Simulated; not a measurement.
# YbAs: parallel and opposed starts

Aim: find out whether YbAs keeps magnetic moments.

Method: PBEsol with U = 4.8 eV on Yb f, ortho-atomic projectors; plane waves, U on orthogonalised atomic orbitals unless named otherwise, collinear spin, no spin–orbit coupling.

**1. Starting point**

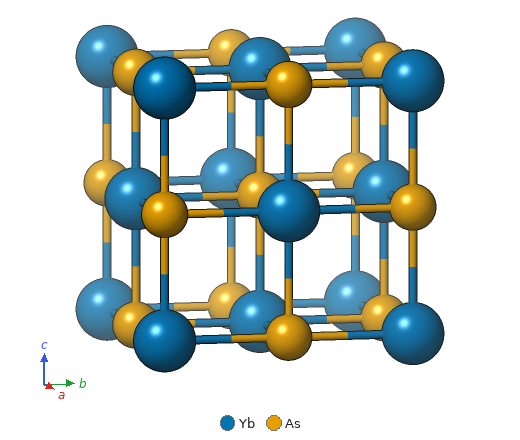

The cell as given, slightly off an axis (ytterbium blue, arsenic orange). This picture shows the conventional cell, with its axes. Some periodic images of atoms are drawn too.

Open 4f shells have many stationary orbital fillings and no spin–orbit coupling acts here, so energy differences of a few meV can stem from the filling and not from the order.

**2. Which atoms carry moments**

One run in the crystal's own cell, under PBEsol with U = 4.8 eV on Yb f, ortho-atomic projectors, shows which elements keep a moment. Transition or f elements with 0.3 μB or more enter the spin model; moments induced on other atoms do not.

input.yaml

```yaml
crystal:
  lattice:
    - [0.0, 2.849, 2.849]
    - [2.849, 0.0, 2.849]
    - [2.849, 2.849, 0.0]
  atoms:
    - { symbol: Yb, position: [0.0, 0.0, 0.0], spin: 1.0 }
    - { symbol: As, position: [0.5, 0.5, 0.5] }
magnetization:
  spin_polarized: true
kpoints:
  mp_grid: { grid: [12, 12, 12] }
hamiltonian:
  xc: pbesol
  hubbard:
    sites: [{ species: Yb, l: f, u_eff: 4.8 }]
    projectors: ortho-atomic
scf:
  occupations: { method: fermi_dirac, width: 0.1 }
output:
  eigenvalues: true
```

Launch:

```bash
> dft run input.yaml --threads 4 --pin off --max-ram 8192MiB --backend cpu --events-out ev --progress --plain --runs-dir out
```

Numbers of over 12 decimals in the logs are rounded to 6 here.

Log:

```text
Engine: dft, aarch64-unknown-linux-gnu
Pseudopotentials: kind: paw
Pseudopotential: Yb, paw, valence charge 24, recommended cutoff 420 eV (normal), Yb.paw
Pseudopotential: As, paw, valence charge 15, recommended cutoff 420 eV (normal), As.paw
Functional definition: PBEsol
  exchange = pbesol_x
  correlation = pbesol_c
Crystal: 2 atoms, lattice volume = 46.250 Å³
Basis set: ecut = 420 eV, 893 PW (Γ)
Bands: 26, of which v1, the nominal top of the filled ones, is band 20 counted from 1 (19 counted from 0)
Symmetry: 48 space group operations
Space group: Fm-3m (ITA 225), of the structure as read, at distance tolerance 3.6e-5 Å
Magnetic group: BNS 225.116 (UNI 1618), of the structure as read, at distance tolerance 3.6e-5 Å
k-points: 72 of 1728
Non-local potential: Yb, projectors of the file, l = 0: 3, l = 1: 2, l = 2: 2, l = 3: 3
Non-local potential: As, projectors of the file, l = 0: 2, l = 1: 2, l = 2: 3, l = 3: 1
PAW form: soft (Blöchl's): semilocal exchange-correlation on the pseudo side does not see the compensation charge
PAW frozen core: Yb, regenerated for the run's functional, and the local potential with it (the file was generated under x = pbe(κ = 0.804, μ = 0.219515), c = pbe(β = 0.066725))
PAW frozen core: As, regenerated for the run's functional, and the local potential with it (the file was generated under x = pbe(κ = 0.804, μ = 0.219515), c = pbe(β = 0.066725))
PAW one-centre angular grid: Yb, 590 points (default); XC on 64 Gauss nodes
PAW one-centre angular grid: As, 590 points (default); XC on 64 Gauss nodes
Initial density: superposition of atomic densities (chi_scale 0.1, normalization cell)
Initial wavefunctions: pseudopotential atomic-orbital guess
Functional: x = pbesol(κ = 0.804, μ = 0.123457), c = pbesol(β = 0.046)
iter 1 solved again at ethr=1.42e-3 eV; its pass at ethr=3.10e-3 eV (dr2=5.54e-1 eV) is discarded
SCF iter   1: F=—  HF=-18490.939600 eV  |F-HF|=—  |Δ(HF+E_count)|=         —  Δρ=4.90e-2 (↑4.90e-2 ↓2.95e-2)  dr2=3.15e0  dr2_m=4.96e-2  M=0.837 μB ∫|m|=0.837 μB  β_m=0.30  ethr=1.42e-3  ⟨swp⟩=1.1  Hψ=20971  notcnv=0
preconditioner: auto → Kerker (q_TF=auto, 2.652 Å⁻¹)  [metal: Δε(μ)=0.005 eV  Ē_g=12.401 eV  σ=0.100 eV  W_gap=0.01  n_scr=14 (ndim 8)  ℏωp=28.4 eV  f_vac=0.000  D(μ)=1.48/eV (n_scr^D=14)]
spin=Collinear: Kerker preconditioning applied to the charge; magnetization (m = ρ↑ − ρ↓) channel mixes plain (no charge-response kernel on spin).
SCF iter   2: F=—  HF=-18490.907174 eV  |F-HF|=—  |Δ(HF+E_count)|=   3.24e-2  Δρ=2.82e-2 (↑2.82e-2 ↓1.52e-2)  dr2=1.19e0  dr2_m=3.18e-2  M=0.818 μB ∫|m|=0.818 μB  β_m=0.38  ethr=1.42e-3  ⟨swp⟩=2.8  Hψ=7536  notcnv=0
[...]
SCF iter   7: F=—  HF=-18491.136558 eV  |F-HF|=—  |Δ(HF+E_count)|=   8.85e-6  Δρ=3.06e-5 (↑2.85e-5 ↓3.06e-5)  dr2=1.29e-6  dr2_m=7.62e-10  M=-0.000 μB ∫|m|=0.000 μB  β_m=0.69  ethr=1.09e-7  ⟨swp⟩=2.7  Hψ=6525  notcnv=0
SCF iter   8: F=—  HF=-18491.136557 eV  |F-HF|=—  |Δ(HF+E_count)|=   1.01e-6  Δρ=8.41e-6 (↑7.31e-6 ↓8.41e-6)  dr2=9.98e-8  dr2_m=3.27e-10  M=-0.000 μB ∫|m|=0.000 μB  β_m=0.78  ethr=2.56e-10  ⟨swp⟩=6.9  Hψ=18281  notcnv=0
SCF iter   9: F=—  HF=-18491.136557 eV  |F-HF|=—  |Δ(HF+E_count)|=   7.21e-8  Δρ=1.20e-5 (↑1.20e-5 ↓1.12e-5)  dr2=2.47e-7  dr2_m=8.78e-11  M=-0.000 μB ∫|m|=0.000 μB  β_m=0.89  ethr=2.56e-10  ⟨swp⟩=3.6  Hψ=10049  notcnv=0
SCF iter  10: F=-18491.136557 eV  HF=-18491.136557 eV  |F-HF|=5.06e-9  |Δ(HF+E_count)|=   1.66e-8  Δρ=1.82e-6 (↑1.82e-6 ↓1.51e-6)  dr2=5.80e-9  dr2_m=1.63e-11  M=-0.000 μB ∫|m|=0.000 μB  ethr=2.56e-10  ⟨swp⟩=1.2  Hψ=9634  notcnv=0
SCF 1 converged in 10 iterations: F = -18491.136557 eV  dr2 = 5.80e-9
[...]
SCF converged after 28 iterations (18 of them in the search for the orbital order of the open f shells)
Stability not told: one more pass did not bear out a value that the check read (along that value's direction the trial steps together read 4.9e-1, that pass 5.4e-1); the value that it reports is 4.9e-1: no lower mode is shown, and none is ruled out
Magnetization: -0.0000 μB (19.5000 up, 19.5000 down)
Absolute magnetization: 0.0000 μB (∫|ρ↑−ρ↓|, with the PAW one-centre terms)
Spin contamination: 0.0000 ħ² per cell (⟨S²⟩ above its minimum at these occupations)
Per-site moments (μB) at R_I (Å): [(-2.283489225119394e-6, 1.1752125), (-1.5134090583714991e-6, 1.1752125)]
Free energy (F): -18491.136557 eV
Harris-Foulkes:  -18491.136557 eV  (|F-HF|=5.06e-9)
Internal energy: -18491.070511 eV  (E = F + TS)
E sigma→0 (E₀):  -18491.103534 eV
Entropy (-TS):   -0.066046 eV (-33.023 meV/atom)
Fermi energy:    11.944993 eV
--- Per-component energies (eV) ---
  E_band       = -148.498252
  E_kinetic    = 465.227253
  E_local      = -7347.947594  (includes V_loc(G=0)·N_el)
  E_nonlocal   = -118.625491
  E_hartree    = 3410.607822
  E_xc         = -243.973537
  E_vxc        = -286.285074  (∫ρ·V_xc dr)
  E_hubbard    = 0.570687  (on-site DFT+U / exact-exchange correction)
  E_vhub       = -31.873783  (the Hubbard potential's part of the band-sum identity)
  E_paw        = -9027.189244  (= ΣΔE_a)
  E_vpaw       = 349.796059  (= ΣTr[D̂ρ^β])
  E_aug_tail   = 0.000010  (compensation charges beyond the density's cutoff)
  E_ewald      = -5631.836041
  E_core_change = 2.095623  (= ΣΔE_core)
  E_smearing   = -0.066046  (= −TS)
  E_closure    = -0.000000  (closes the sum)
  Σ components = -18491.136557   (vs F -18491.136557, Δ=0.00e0)
--- Band table (eV; the first three rows and the last of 144) ---
  k-point 0 ↑: bands = [... 16 lower, 11.0071, 13.6709, 13.6709, 13.6709, 15.2043, 15.2043, 15.2043, 16.3219, ... 2 higher]
  k-point 1 ↑: bands = [... 16 lower, 11.0074, 12.9673, 13.3210, 13.3210, 15.3765, 15.3899, 15.3899, 16.7521, ... 2 higher]
  k-point 2 ↑: bands = [... 16 lower, 11.0080, 11.9425, 12.6866, 12.6866, 15.4826, 15.7931, 15.7931, 17.7628, ... 2 higher]
  k-point 71 ↓: bands = [... 16 lower, 11.0318, 11.0318, 11.0529, 11.2674, 16.6352, 16.6352, 17.2308, 19.5026, ... 2 higher]
Occupation matrices written to <dir>
```

Elapsed: 84 s, on 4 threads of Arm Neoverse N1, shared host; peak memory 0.55 GiB; 5 min of CPU time.

No atom keeps a moment above 0.05 μB.

The run ends non-magnetic; no element reaches 0.3 μB.

**3. Parallel start**

The parallel start is run again with a narrower occupation width, which is kinder to small moments.

input.yaml, as its differences from that of step 2:

```diff
@@ -18,3 +18,3 @@
 scf:
-  occupations: { method: fermi_dirac, width: 0.1 }
+  occupations: { method: fermi_dirac, width: 0.08 }
 output:
```

Log:

```text
[...]
Crystal: 2 atoms, lattice volume = 46.250 Å³
Basis set: ecut = 420 eV, 893 PW (Γ)
Bands: 26, of which v1, the nominal top of the filled ones, is band 20 counted from 1 (19 counted from 0)
[... 1 set-up line left out ...]
[...]
k-points: 72 of 1728
[...]
SCF iter  10: F=-18491.124665 eV  HF=-18491.124665 eV  |F-HF|=5.89e-10  |Δ(HF+E_count)|=   9.38e-9  Δρ=9.86e-7 (↑7.15e-7 ↓9.86e-7)  dr2=1.07e-9  dr2_m=1.53e-11  M=-0.000 μB ∫|m|=0.000 μB  ethr=2.14e-10  ⟨swp⟩=2.2  Hψ=10807  notcnv=0
SCF 1 converged in 10 iterations: F = -18491.124665 eV  dr2 = 1.07e-9
[...]
SCF converged after 28 iterations (18 of them in the search for the orbital order of the open f shells)
[...]
Magnetization: -0.0000 μB (19.5000 up, 19.5000 down)
Absolute magnetization: 0.0000 μB (∫|ρ↑−ρ↓|, with the PAW one-centre terms)
[...]
Per-site moments (μB) at R_I (Å): [(-2.0736480514728983e-6, 1.1752125), (-1.3461698754866658e-6, 1.1752125)]
Free energy (F): -18491.124665 eV
[...]
Internal energy: -18491.082249 eV  (E = F + TS)
E sigma→0 (E₀):  -18491.103457 eV
Entropy (-TS):   -0.042416 eV (-21.208 meV/atom)
Fermi energy:    11.938430 eV
[...]
--- Band table (eV; the first three rows and the last of 144) ---
  k-point 0 ↑: bands = [... 16 lower, 11.0134, 13.6709, 13.6709, 13.6709, 15.2054, 15.2054, 15.2054, 16.3232, ... 2 higher]
  k-point 1 ↑: bands = [... 16 lower, 11.0136, 12.9680, 13.3213, 13.3213, 15.3774, 15.3910, 15.3910, 16.7533, ... 2 higher]
  k-point 2 ↑: bands = [... 16 lower, 11.0142, 11.9453, 12.6874, 12.6874, 15.4833, 15.7942, 15.7942, 17.7637, ... 2 higher]
  k-point 71 ↓: bands = [... 16 lower, 11.0387, 11.0387, 11.0604, 11.2722, 16.6359, 16.6359, 17.2318, 19.5052, ... 2 higher]
Occupation matrices written to <dir>
```

Run time: 84 s. Hardware: 4 threads; peak memory 0.55 GiB.

No atom keeps a moment above 0.05 μB.

The run ends non-magnetic.

**4. Compensated q=(0,0,1/2) +− start**

Some crystals lose a parallel moment but keep an opposed one, so this pattern is tried.

input.yaml, the sections that differ from step 3:

```yaml
crystal:
  lattice:
    - [0.0, 2.849, 2.849]
    - [2.849, 0.0, 2.849]
    - [5.698, 5.698, 0.0]
  atoms:
    - { symbol: Yb, position: [0.0, 0.0, 0.0], spin: 1.0 }
    - { symbol: Yb, position: [0.0, 0.0, 0.5], spin: -1.0 }
    - { symbol: As, position: [0.5, 0.5, 0.25] }
    - { symbol: As, position: [0.5, 0.5, 0.75] }
kpoints:
  mp_grid: { grid: [12, 12, 6] }
output:
  eigenvalues: true
  write_density: true
  write_potential: true
  elf: true
  volumetric_format: npy
# magnetization, hamiltonian, scf: as in step 3
```

Log:

```text
[...]
Crystal: 4 atoms, lattice volume = 92.499 Å³
Basis set: ecut = 420 eV, 1779 PW (Γ)
Bands: 48, of which v1, the nominal top of the filled ones, is band 39 counted from 1 (38 counted from 0)
Symmetry: 12 space group operations
[...]
k-points: 98 of 864
[...]
k-point 1 ↑: bands = [... 35 lower, 11.2492, 11.2492, 12.9680, 13.3213, 13.3213, 15.3774, 15.3910, 15.3910, ... 5 higher]
  k-point 2 ↑: bands = [... 35 lower, 11.6057, 11.6057, 11.9453, 12.6874, 12.6874, 15.4833, 15.7942, 15.7942, ... 5 higher]
  k-point 97 ↓: bands = [... 35 lower, 11.0441, 11.0592, 11.0592, 11.4761, 11.4761, 15.9469, 15.9469, 17.4226, ... 5 higher]
Occupation matrices written to <dir>
[key lines of the parts left out:]
SCF converged after 38 iterations (22 of them in the search for the orbital order of the open f shells)
Magnetization: -0.0000 μB (39.0000 up, 39.0000 down)
Free energy (F): -36982.249331 eV
Fermi energy:    11.938428 eV
```

The job ended after 8.2 min (4 threads; peak memory 1.2 GiB).

No atom keeps a moment above 0.05 μB.

The run ends non-magnetic.

**5. Compensated q=(0,1/2,1/2) +− start**

Some crystals lose a parallel moment but keep an opposed one, so this pattern is tried.

This run holds the same structure in another cell (b 4.029 → 8.058 Å, c 8.058 → 6.979 Å, α 60.0 → 30.0°, β 60.0 → 54.7°).

input.yaml, the sections that differ from step 4:

```yaml
crystal:
  lattice:
    - [0.0, 2.849, 2.849]
    - [5.698, 0.0, 5.698]
    - [5.698, 2.849, 2.849]
  atoms:
    - { symbol: Yb, position: [0.0, 0.0, 0.0], spin: 1.0 }
    - { symbol: Yb, position: [0.0, 0.5, 0.0], spin: -1.0 }
    - { symbol: As, position: [0.5, 0.0, 0.5] }
    - { symbol: As, position: [0.5, 0.5, 0.5] }
kpoints:
  mp_grid: { grid: [12, 12, 12] }
output:
  eigenvalues: true
# magnetization, hamiltonian, scf: as in step 4
```

Log:

```text
[... 7 set-up lines left out ...]
Crystal: 4 atoms, lattice volume = 92.499 Å³
Basis set: ecut = 420 eV, 1827 PW (Γ)
Bands: 48, of which v1, the nominal top of the filled ones, is band 39 counted from 1 (38 counted from 0)
Symmetry: 16 space group operations
[...]
SCF iter  25: F=—  HF=-36982.250488 eV  |F-HF|=—  |Δ(HF+E_count)|=   2.51e-4  Δρ=2.27e-3 (↑2.27e-3 ↓2.21e-3)  dr2=2.92e-4  dr2_m=4.18e-3  M=0.000 μB ∫|m|=0.006 μB  β_m=0.22  ethr=2.75e-7  ⟨swp⟩=2.5  Hψ=29655  notcnv=0
SCF iter  26: F=—  HF=-36982.250008 eV  |F-HF|=—  |Δ(HF+E_count)|=   4.80e-4  Δρ=2.68e-3 (↑2.68e-3 ↓2.68e-3)  dr2=3.78e-4  dr2_m=5.99e-3  M=0.000 μB ∫|m|=0.007 μB  β_m=0.61  ethr=2.75e-7  ⟨swp⟩=2.1  Hψ=30048  notcnv=0
Error: SIGTERM received: cancelled by the caller after 26 completed SCF iterations
```

Elapsed: 11 min, on 4 threads; peak memory 1.6 GiB.

The run was stopped unfinished when the time set aside for it ran out, so what it printed is not taken as a result.

**6. What came out**

- start “parallel +”: non-magnetic
- start “compensated q=(0,0,1/2) +−”: non-magnetic

What this shows: YbAs keeps no moment at this level from any start that finished. Open 4f shells have many stationary orbital fillings and no spin–orbit coupling acts here, so energy differences of a few meV can stem from the filling and not from the order.

[Logs and program files are shortened in this print: banners, set-up blocks, solver, clock and traceback lines can be left out without a mark of their own.]

[Logs are printed without paths, hosts, clocks, repeated set-up lines and the standing remarks that a program may print on its own settings, such as how far it seeks lower states.]

[Hosts, paths, dates, database ids (printed as entryN), source tags and the programs' standing remarks are cut or masked in the printed files.]

[Where a cell is said to come from a database of computed structures, the database is the Materials Project.]
